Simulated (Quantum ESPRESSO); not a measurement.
# Neighbours in K₂LiAlH₆, shell by shell

K₂LiAlH₆ (space group Fm3̄m, No. 225), a = 7.570 Å. The picture shows the structure after relaxing cell and atoms with LDA in Quantum ESPRESSO.

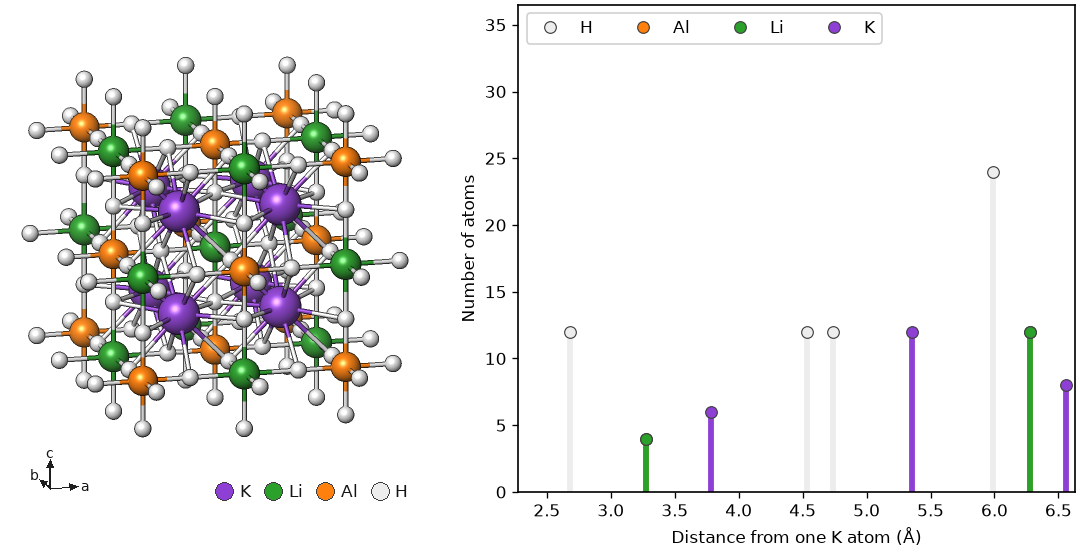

Counting outward from one K, the atoms come in shells: 12 H at 2.68 Å, 4 Al at 3.28 Å, 4 Li at 3.28 Å and 6 K at 3.78 Å. These are the distances at which a pair distribution function of the crystal peaks. The nearest other K atoms lie 3.78 Å away, 1.41 times as far as the first shell.

| distance (Å) | element | atoms |
| --- | --- | --- |
| 2.679 | H | 12 |
| 3.278 | Al | 4 |
| 3.278 | Li | 4 |
| 3.785 | K | 6 |
| 4.534 | H | 12 |
| 4.738 | H | 12 |
| 5.353 | K | 12 |
| 5.986 | H | 24 |
| 6.276 | Al | 12 |
| 6.276 | Li | 12 |
| 6.555 | K | 8 |

Cost of the run (Quantum ESPRESSO's pw.x, cell relaxation, LDA, K2LiAlH6, 10 atoms, k-mesh 4×4×4, cutoff 1006.8 eV): 45 s of wall time on 4 MPI ranks of Arm Neoverse V2, shared host.

[This study's Quantum ESPRESSO runs used version 7.5.]
